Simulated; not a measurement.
# Counting the atoms in a cell of LuPd₃

LuPd₃ (space group Pm3̄m, No. 221); a = 4.018 Å. This is the relaxed structure, by PBEsol.

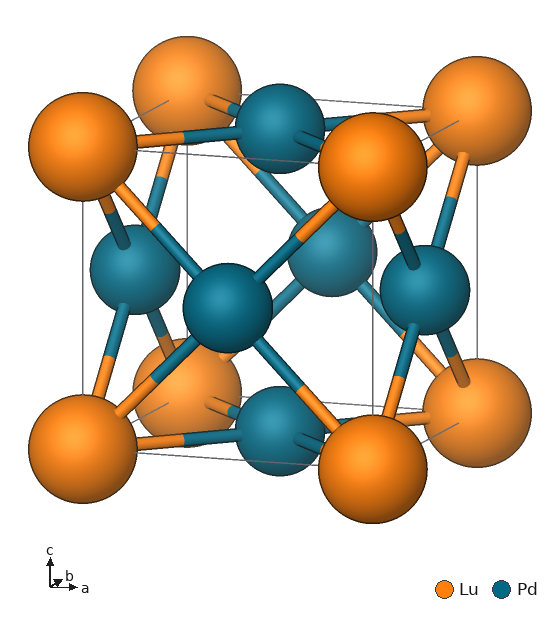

An atom on a face belongs half to this cell, one on an edge a quarter and one at a corner an eighth, since the neighbouring cells share it. That gives:

| element | place | drawn | share of each | atoms |
| --- | --- | --- | --- | --- |
| Lu | at a corner | 8 | 1/8 | 1 |
| Pd | on a face | 6 | 1/2 | 3 |

So the cell holds 1 Lu and 3 Pd, which is one formula unit of LuPd₃.

Its volume is 64.86 Å³ and the atoms in it weigh 494.23 u, so the density is 494.23 × 1.6605 / 64.86 = 12.65 g/cm³.

Run time: 11 s on 8 threads of Arm Neoverse V1, shared host (cell relaxation, PBEsol, LuPd3, 4 atoms, k-mesh 12×12×12, cutoff 420 eV).
